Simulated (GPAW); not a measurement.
# Magnetic state of GdP from several starts, part 2 of 2

Does GdP prefer parallel or opposed moments, or none?

GPAW 26.7.0; PBE with U = 6 eV on Gd f; plane waves with GPAW's PAW setups, scalar-relativistic.

So far, largest spin moment in the augmentation sphere (μB): step 2 (order 1, typed as ferro +) 6.94; step 3 (order 2, typed as antiferro q=(0,0,1/2) +-) 6.96.

## Step 4: Order 3, typed as antiferro q=(0,1/2,1/2) +-

An opposed order shows whether the pairs that it reverses prefer unlike signs.

The cell is doubled to 4 atoms to hold this order. Its mesh is chosen so that both cells sample the same points.

The input, order3.py:

```python
import json
import numpy as np
from ase import Atoms
from ase.parallel import paropen, parprint
from gpaw import GPAW

atoms = Atoms(['Gd', 'Gd', 'P', 'P'],
    cell=[[0.0, 2.86993752, 2.86993752],
         [5.73987504, 0.0, 5.73987504],
         [5.73987504, 2.86993752, 2.86993752]],
    scaled_positions=[[0.0, 0.0, 0.0],
         [0.0, 0.5, 0.0],
         [0.5, 0.0, 0.5],
         [0.5, 0.5, 0.5]],
    pbc=True,
    magmoms=[7.0, -7.0, 0.0, 0.0])
atoms.calc = GPAW(mode={'name': 'pw', 'ecut': 700},
    xc='PBE',
    kpts={'size': (10, 5, 10), 'gamma': True},
    occupations={'name': 'fermi-dirac', 'width': 0.05},
    convergence={'density': 1e-05, 'energy': 1e-05},
    maxiter=200,
    setups={'Gd': ':f,6.0'},
    symmetry={'tolerance': 1e-4},
    txt='order3.txt')
e = atoms.get_potential_energy(force_consistent=True)
res = {'free_energy': e, 'energy_sigma0': atoms.get_potential_energy(), 'fermi_energy': atoms.calc.get_fermi_level()}
res['moments'] = atoms.get_magnetic_moments().tolist()
res['total'] = atoms.get_magnetic_moment()
parprint('site moments (muB):', np.round(res['moments'], 3))
parprint(f"total moment: {res['total']:.3f} muB")
parprint(f'free energy: {e:.6f} eV')
atoms.calc.write('order3.gpw')
with paropen('results.json', 'w') as f:
    json.dump(res, f)
```

Run with:

```
OMP_NUM_THREADS=1 mpirun -n 4 gpaw python order3.py > order3.log
```

The program printed:

```text
UserWarning: The angles between your unit-cell vectors are 30.0, 54.7 and 60.0 degrees.  Results may be wrong!  Please Niggli-reduce your unit-cell so that the angles are closer to 90 degrees:

  from ase.build import niggli_reduce
  niggli_reduce(atoms)

[...]
|         16 |         0.994 |     1.000 |         0.994 |     1.000 |
[...]
|         26 |         9.715 |     0.000 |         9.715 |     0.000 |
|         27 |        10.386 |     0.000 |        10.386 |     0.000 |
|         28 |        10.451 |     0.000 |        10.451 |     0.000 |
|        ... |               |           |               |           |
|         31 |        12.335 |     0.000 |        12.335 |     0.000 |

No gap
No difference between direct/indirect transitions

[key lines of the parts left out:]
Free energy:     -44.436212
Converged in 15 steps
dipole moment: (-111.694178, -64.119711, -111.694178)  # |e|*Ang
Fermi level: 8.098
```

Wall time 8.4 min (4 MPI ranks of Intel Xeon Platinum 8488C (Sapphire Rapids), shared host); peak memory 2.8 GiB.

The program warns that the cell vectors are strongly skewed. A reduced cell would be the safer input.

Spin moment in the augmentation sphere by atom:

```tsv
atom	spin moment in the augmentation sphere (μB)
Gd1	6.95
Gd2	-6.95
P3	0.02
P4	-0.02
```

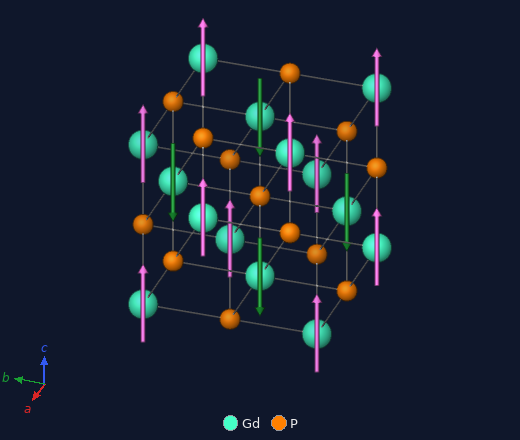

Spin moment in the augmentation sphere as arrows, the longest 6.95 μB. Up and down stand for the sign. Arrows give size and sign along the axis of quantisation, drawn up and down the page. The two directions have two colours. Some periodic images of atoms are drawn too.

Numbers from this step:

```
magnetization : 0 μB
final state   : antiferromagnetic
```

It lies 0.708 meV a seeded atom over the first start, and its largest moment is 6.95 μB against 6.94 μB.

## Step 5: Run 4 (no spin polarisation)

This run holds no moments, which gives a state to set the others against.

The input, nospin.py:

```python
import json
import numpy as np
from ase import Atoms
from ase.parallel import paropen, parprint
from gpaw import GPAW

atoms = Atoms(['Gd', 'P'],
    cell=[[0.0, 2.86993752, 2.86993752],
         [2.86993752, 0.0, 2.86993752],
         [2.86993752, 2.86993752, 0.0]],
    scaled_positions=[[0.0, 0.0, 0.0],
         [0.5, 0.5, 0.5]],
    pbc=True)
atoms.calc = GPAW(mode={'name': 'pw', 'ecut': 700},
    xc='PBE',
    kpts={'size': (10, 10, 10), 'gamma': True},
    occupations={'name': 'fermi-dirac', 'width': 0.05},
    convergence={'density': 1e-05, 'energy': 1e-05},
    maxiter=200,
    setups={'Gd': ':f,6.0'},
    symmetry={'tolerance': 1e-4},
    txt='nospin.txt')
e = atoms.get_potential_energy(force_consistent=True)
res = {'free_energy': e, 'energy_sigma0': atoms.get_potential_energy(), 'fermi_energy': atoms.calc.get_fermi_level()}
parprint(f'free energy: {e:.6f} eV')
atoms.calc.write('nospin.gpw')
with paropen('results.json', 'w') as f:
    json.dump(res, f)
```

Run with:

```
OMP_NUM_THREADS=1 mpirun -n 4 gpaw python nospin.py > nospin.log
```

The program printed:

```text
free energy: -10.043743 eV

--- nospin.txt ---
Input parameters:
  mode=PW(ecut=700),
  convergence={'density': 1e-05, 'energy': 1e-05},
  kpts=MonkhorstPack(size=(10, 10, 10), gamma=True),
  maxiter=200,
  occupations=Occupations(name='fermi-dirac', width=0.05),
  setups={'Gd': ':f,6.0'},
  symmetry=Symmetry(tolerance=0.0001),
  xc=XC(name='PBE')

Diagonalizing LCAO Hamiltonian
Converting LCAO to pw mode

[...]
|------------|---------------|-----------|
|          0 |       -33.547 |     2.000 |
|          1 |       -11.510 |     2.000 |
|          2 |       -11.510 |     2.000 |
|          3 |       -11.510 |     2.000 |
|          4 |        -2.415 |     2.000 |
[...]
|         14 |        10.028 |     0.000 |
|         15 |        11.635 |     0.000 |
|         16 |        11.635 |     0.000 |
|         17 |        11.635 |     0.000 |

No gap
No difference between direct/indirect transitions

[key lines of the parts left out:]
Free energy:     -10.043743
Converged in 16 steps
dipole moment: (-31.564045, -31.564045, -31.564045)  # |e|*Ang
Fermi level: 7.191
```

Elapsed: 15 s, on 4 MPI ranks; peak memory 0.82 GiB; 60 s of CPU time.

This step gave:

```yaml
final_state: non-magnetic (no spin polarisation)
```

It lies 12175 meV a seeded atom over the first start.

## Step 6: The states side by side

These are free energies at a smearing of 0.05 eV, so its entropy term is in the differences. They are divided by the number of seeded atoms, so that cells of unlike size compare. Wavevectors q in the names are fractions of the reciprocal vectors of the first run's cell.

Orders:

```tsv
start	final state	typed order kept	energy over the lowest (meV a seeded atom)	largest site moment (μB)	net moment (μB a primitive cell)	mesh matched	CPU time (s)
ferro +	ferromagnetic	yes	3.17	6.944	6.994	yes	93.86
antiferro q=(0,0,1/2) +-	antiferromagnetic	yes	0	6.956	0	yes	680.4
antiferro q=(0,1/2,1/2) +-	antiferromagnetic	yes	3.878	6.948	0	yes	2012
no spin polarisation	non-magnetic	-	12178	0	0	yes	59.65
```

## Step 7: Outcome

- lowest state found: antiferromagnetic (typed antiferro q=(0,0,1/2) +-)
- largest site moment: 6.96 μB
- next state: ferromagnetic, 3.17 meV a seeded atom higher
- run without spin seeds, over the lowest: 12178 meV a seeded atom

In words: The lowest state found is antiferromagnetic, reached from the start antiferro q=(0,0,1/2) +-, with moments up to 6.96 μB. The two lowest states lie so close that the mesh, the functional or spin–orbit coupling could swap them. Under a U a spinless open shell is left with part-filled orbitals, which the U penalises, so its energy is no clean measure of what the moments gain. This is the lowest of 4 finished starts, no proof of the ground state. The f shell is half filled, so the spin-only picture is fair.

[Logs and program files are shortened in this print: banners, set-up blocks, solver, clock and traceback lines can be left out without a mark of their own.]

[Logs are printed without paths, hosts, clocks, repeated set-up lines and the standing remarks that a program may print on its own settings, such as how far it seeks lower states.]

[Hosts, paths, dates, database ids (printed as entryN), source tags and the programs' standing remarks are cut or masked in the printed files.]

[Where a cell is said to come from a database of computed structures, the database is the Materials Project.]
